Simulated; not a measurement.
**Single-point calculation, with input and output: CH5InN2**

The run: single-point calculation of CH5InN2. Method and program: RKS revPBE-D4/def2-TZVPP.

The geometry comes from this level: PBE0-D4/def2-TZVP.

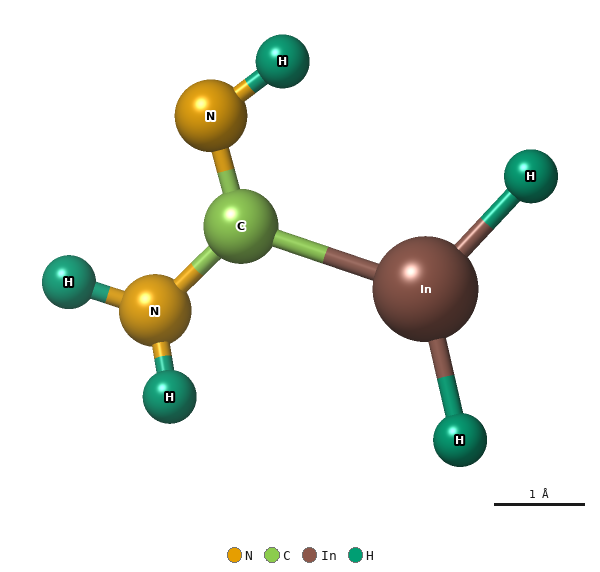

*The structure (ball-and-stick view, seen on its broad side). Sticks mark near contacts.*

The input
```yaml
crystal:
  periodic: [false, false, false]
  atoms:
    - {symbol: N, position_ang: [-0.466617, 1.488939, -0.790049]}
    - {symbol: C, position_ang: [0.123023, 0.460439, -0.316068]}
    - {symbol: N, position_ang: [1.449885, 0.273039, -0.586887]}
    - {symbol: In, position_ang: [-0.855692, -0.991097, 0.994776]}
    - {symbol: H, position_ang: [-1.428808, 1.553830, -0.476837]}
    - {symbol: H, position_ang: [1.858816, 0.873883, -1.289622]}
    - {symbol: H, position_ang: [1.857475, -0.636633, -0.476944]}
    - {symbol: H, position_ang: [-0.083627, -2.463886, 1.466756]}
    - {symbol: H, position_ang: [-2.454455, -0.558504, 1.474874]}
basis:
  gaussian: {orbitals: def2-TZVPP}
hamiltonian: {xc: {name: revPBE}, dispersion: d4}
output: {orbitals: {seedname: orbitals}}
```

Machine: 2 threads of Arm Neoverse V1, 23 GiB of memory available, shared host.

Launch command:
```bash
dft run in.yaml --threads 2 --pin off --events-out ev --progress --plain --max-ram 4352MiB
```

Log
```
Functional definition: revPBE
  name "revPBE"
  cite "Zhang & Yang, Phys. Rev. Lett. 80, 890 (1998) doi:10.1103/PhysRevLett.80.890"
  cite "Perdew, Burke & Ernzerhof, Phys. Rev. Lett. 77, 3865 (1996) doi:10.1103/PhysRevLett.77.3865"
  parameter kappa = 1.245
  parameter beta = 0.06672455060314922
  exchange = pbe_x(kappa = kappa, mu = beta*pi^2/3)
  correlation = pbe_c(beta = beta)
1173 factors; their error is unknown
mean field evaluation 1: about -9259.0963 eV, gradient 8.1e1 eV
mean field evaluation 2: about -9118.6873 eV, gradient 2.0e2 eV
mean field evaluation 4: about -9270.7997 eV, gradient 3.3e1 eV
mean field evaluation 8: about -9273.1223 eV, gradient 3.4e-1 eV
mean field evaluation 16: about -9273.1070 eV, gradient 3.6e-4 eV
mean field -9273.10702384 eV, -340.7803975885 hartree, gradient 5.5e-5 eV, S^2 0.000000; 0 other end points of the search recorded, 0 dependent functions left out
reference -9273.10709906 eV, -340.7804003528 hartree; 23, 23 occupied and 190, 190 virtual orbitals, 1173 factors
Total energy: -9273.61577169 eV, -340.7990937269 hartree
```

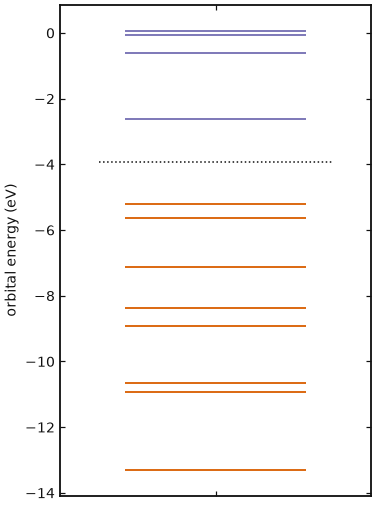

*Orbital energies near the frontier; the dotted line parts filled from empty levels, and levels within 0.02 eV of each other stand side by side.*

Highest filled −5.22 eV, lowest empty −2.63 eV, 2.59 eV apart.

Results in brief

```csv
quantity,value
outcome,converged
total energy,−9273.6158 eV
mean-field energy,−9273.1071 eV
dispersion energy,−0.5087 eV
SCF solution under orbital rotations,stable
HOMO,−5.22 eV
LUMO,−2.63 eV
wall time,2.7 s (CPU time 5.1 s)
peak memory,0.24 GiB
```
